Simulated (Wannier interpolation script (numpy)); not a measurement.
# Anomalous Hall conductivity of FeCo by two programs

FeCo, cubic, space group Pm3̄m (No. 221), with a = 2.857 Å. The same cell went through two programs with PBE and spin–orbit coupling: the unnamed code with norm-conserving potentials and a cutoff of 1040 eV, Quantum ESPRESSO with norm-conserving potentials and 1116 eV. Both sets of Wannier functions (5 × 5 × 5 k-points) were summed by one script, so the plot compares the states and their Wannier functions, not the sum. Counted along the magnetisation, which points along a body diagonal of the cube, with Fermi occupations at 300 K.

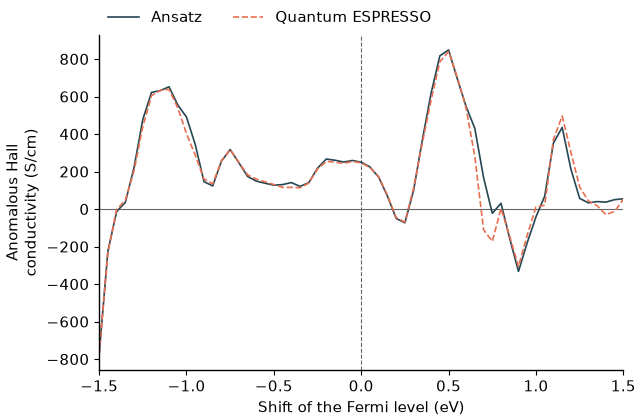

At the Fermi level the anomalous Hall conductivity is 250 with the unnamed code and 246 S/cm with Quantum ESPRESSO. Over the range shown the curves lie at most 279 S/cm apart, at +0.70 eV, or 33 % of the largest value. This is the intrinsic part alone; skew scattering and side jump are left out.

Values given without a source come from calculations.

Wall times in the study that this comes from, which may hold more runs than are used here (PBE, spin-orbit, FeCo, 2 atoms), on shared hosts:

| program | run | k-mesh | cutoff | hardware | wall time |
| --- | --- | --- | --- | --- | --- |
| Wannier interpolation script | sums over meshes up to 110×110×110 | 5×5×5 | 1040 eV | 4 threads of Arm Neoverse V1 | 4.4 min |
| Quantum ESPRESSO's pw.x | SCF | 7×7×7 | 1115.7 eV | 4 MPI ranks of Arm Neoverse V1 | 37 s |
| Quantum ESPRESSO's pw.x | states at fixed density | 5×5×5 | 1115.7 eV | 4 MPI ranks of Arm Neoverse V1 | 2.1 min |
| Wannier interpolation script | sums over meshes up to 110×110×110 | 5×5×5 | 1115.7 eV | 4 threads of Arm Neoverse V1 | 3.6 min |

Each time is that of one step. Some steps read the files of earlier runs, which need not all be listed here.
